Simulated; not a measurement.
## C: 6 runs along one coordinate

System: C (P6₃/mmc, 4 atoms in the cell).
Method: Kohn-Sham DFT of a periodic cell, PBEsol with D3(BJ), built-in PAW, no spin polarisation.

The 6 runs differ only in the geometry, by an even scaling of the cell at fixed fractional positions. The structure derives from an entry of the Crystallography Open Database.

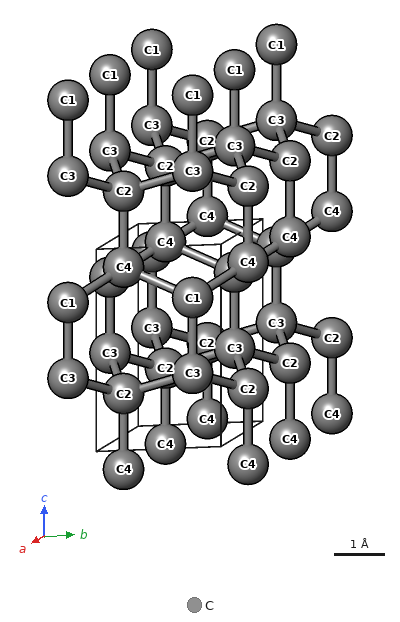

Figure 1. The structure of run 4 (ball-and-stick view of the cell of the calculation, repeated 3 × 2 × 2, seen slightly off an axis; atoms are numbered from 1 in the order of the input).

## Input of run 4
```yaml
crystal:
  lattice:
    - [2.5388031358, 0.0, 0.0]
    - [-1.2694015679, 2.1986680108, 0.0]
    - [0.0, 0.0, 4.1458762916]
  atoms:
    - { symbol: C, position: [0.6666666667, 0.3333333333, 0.9375] }
    - { symbol: C, position: [0.3333333333, 0.6666666667, 0.4375] }
    - { symbol: C, position: [0.6666666667, 0.3333333333, 0.5625] }
    - { symbol: C, position: [0.3333333333, 0.6666666667, 0.0625] }
hamiltonian:
  xc: pbesol
  pseudopotentials: { kind: paw }
  dispersion: d3bj
kpoints:
  mp_grid: { grid: [12, 12, 7] }
scf:
  occupations: { method: fermi_dirac, width: 0.05 }
output:
  forces: true
  stress: true
  eigenvalues: true
```

Command:
```bash
dft run input.yaml --threads 2 --pin off --max-ram 5120MiB --backend cpu --events-out ev --progress --plain --runs-dir out
```

Lattice vectors (Å) and fractional positions of run 4:
```
   2.538803    0.000000    0.000000
  -1.269402    2.198668    0.000000
   0.000000    0.000000    4.145876
C   0.666667  0.333333  0.937500
C   0.333333  0.666667  0.437500
C   0.666667  0.333333  0.562500
C   0.333333  0.666667  0.062500
```

Run 2 differs from it as follows:
```diff
-    - [2.5388031358, 0.0, 0.0]
-    - [-1.2694015679, 2.1986680108, 0.0]
-    - [0.0, 0.0, 4.1458762916]
+    - [2.5051726443, 0.0, 0.0]
+    - [-1.2525863222, 2.1695431509, 0.0]
+    - [0.0, 0.0, 4.0909575564]
```

## Results, with one run withheld

```csv
run,volume per atom (Å³),"free energy per atom, from the lowest run given (meV)",pressure (GPa),gap on the mesh (eV)
1,5.445,2.98,11.90,3.01
2,5.559,?,?,?
3,5.672,0.00,−7.07,3.15
4,5.786,7.94,−15.28,3.21
5,5.899,21.43,−22.75,3.28
6,6.012,40.01,−29.54,3.33
```

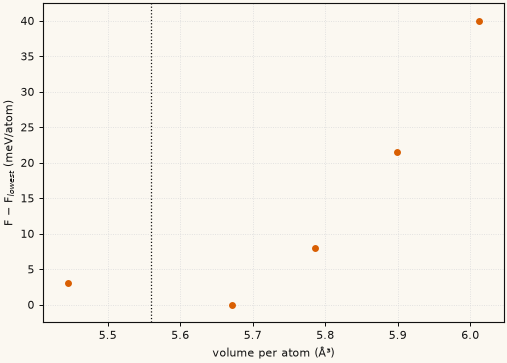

Figure 2. Free energy per atom of the runs given; the dotted line marks run 2.

What should run 2 give?

A cubic polynomial in V^(−2/3) (the Birch–Murnaghan form), fitted to the 5 runs given, misses them by at most 0.01 meV per atom. With x = V^(−2/3) − 0.31131 Å⁻², it reads F = 5.3872 − 2291.9 x + 1.8014e+05 x² − 2.5823e+05 x³ (meV per atom). At run 2 it gives −1.83 meV per atom, and the run itself gives −1.86. The slope of the fit gives a pressure −dF/dV of 1.94 GPa there, and the run prints 1.96 GPa. The fit has its minimum at 5.583 Å³ per atom, where V d²F/dV² gives 451 GPa. Cell shape and fractional positions are held, so this is the stiffness under even scaling; the relaxed bulk modulus wasn't computed. The gap on the mesh goes, without turning, from 3.01 eV in run 1 to 3.33 eV in run 6; run 2 has 3.08 eV. These are gaps of this functional on this mesh, which can miss the band edges; they aren't the measured gap.

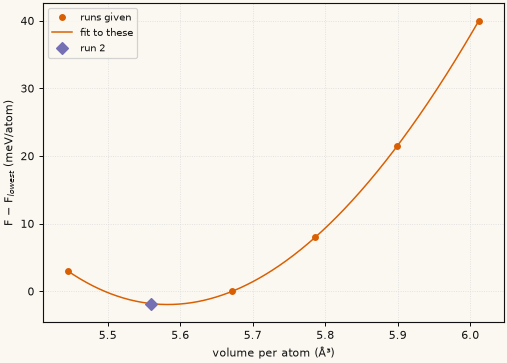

Figure 3. The fit and the withheld run.

## Output, shortened to warnings, some set-up lines, iterations and results (run 2)
```
Basis set: ecut = 420 eV, 427 PW (Γ), exchange–correlation on 36×36×60 points (8 copies of the dense FFT grid, shifted against one another)
Symmetry: 24 space group operations
k-points: 76 of 1008
Initial density: superposition of atomic densities (neutral atoms: chi_scale 0, normalization atom), corrected by the library's trained network
[...]
SCF iter   1: F=—  HF=-987.082319 eV  |F-HF|=—  |Δ(HF+E_count)|=         —  Δρ=8.77e-3  dr2=1.21e-2  ethr=1.77e-3  ⟨swp⟩=5.8  Hψ=5307  notcnv=0
SCF iter   2: F=—  HF=-987.077881 eV  |F-HF|=—  |Δ(HF+E_count)|=   4.44e-3  Δρ=3.20e-3  dr2=1.47e-3  ethr=7.59e-5  ⟨swp⟩=2.2  Hψ=1892  notcnv=0
SCF iter   3: F=—  HF=-987.077370 eV  |F-HF|=—  |Δ(HF+E_count)|=   5.12e-4  Δρ=3.50e-4  dr2=7.19e-6  ethr=9.20e-6  ⟨swp⟩=2.7  Hψ=1604  notcnv=0
SCF iter   4: F=—  HF=-987.077366 eV  |F-HF|=—  |Δ(HF+E_count)|=   3.87e-6  Δρ=2.99e-5  dr2=1.36e-7  ethr=4.50e-8  ⟨swp⟩=1.4  Hψ=1015  notcnv=0
SCF iter   5: F=-987.077366 eV  HF=-987.077366 eV  |F-HF|=1.25e-9  |Δ(HF+E_count)|=   4.91e-8  Δρ=6.67e-6  dr2=4.30e-9  ethr=8.51e-10  ⟨swp⟩=2.7  Hψ=1574  notcnv=0
SCF iter   6: F=-987.077366 eV  HF=-987.077366 eV  |F-HF|=8.53e-12  |Δ(HF+E_count)|=  8.29e-10  Δρ=4.98e-7  dr2=1.54e-11  ethr=2.69e-11  ⟨swp⟩=1.1  Hψ=2758  notcnv=0
SCF 1 converged in 6 iterations: F = -987.077366 eV  dr2 = 1.54e-11
SCF converged after 6 iterations
Free energy (F): -987.077366 eV
Harris-Foulkes:  -987.077366 eV  (|F-HF|=8.53e-12)
Internal energy: -987.077366 eV  (E = F + TS)
E sigma→0 (E₀):  -987.077366 eV
Fermi energy:    15.505057 eV
--- Per-component energies (eV) ---
  E_band       = 72.490618
  E_kinetic    = 370.808869
  E_local      = -242.473948  (includes V_loc(G=0)·N_el)
  E_nonlocal   = 107.378264
  E_hartree    = 53.060944
  E_xc         = -194.267015
  E_vxc        = -241.945060  (∫ρ·V_xc dr)
  E_paw        = -381.554101  (= ΣΔE_a)
  E_vpaw       = -27.399419  (= ΣTr[D̂ρ^β])
  E_aug_tail   = 0.000037  (compensation charges beyond the density's cutoff)
  E_ewald      = -699.585669
  E_disp       = -0.529148  (pairwise vdW)
  E_core_change = 0.084402  (= ΣΔE_core)
  E_smearing   = -0.000000  (= −TS)
  E_closure    = 0.000000  (closes the sum)
  Σ components = -987.077366   (vs F -987.077366, Δ=0.00e0)
--- Forces (eV/Å), atoms counted from 1 ---
  atom   1  C     -0.00000000     0.00000000    -0.04248880
  atom   2  C      0.00000000    -0.00000000    -0.04248880
  atom   3  C      0.00000000     0.00000000     0.04248880
  atom   4  C      0.00000000    -0.00000000     0.04248880
  max |Σ_I F_I| component: 5.09e-17 eV/Å
--- Stress (GPa, compression-positive) ---
       -6.889084      -0.000000       0.000000
        0.000000      -6.889084       0.000000
        0.000000       0.000000      19.663706
  P = ⅓ Tr σ = 1.9618 GPa (19.618 kbar)
```

Time and hardware: 6 timed runs behind this (PBEsol+D3(BJ) single point; inputs of 4 atoms) needed 0.59 to 0.72 s of wall time each (median 0.68 s), on 2 threads of AMD EPYC 7B13 (Zen 3). The hosts were shared, and the program was a development build.
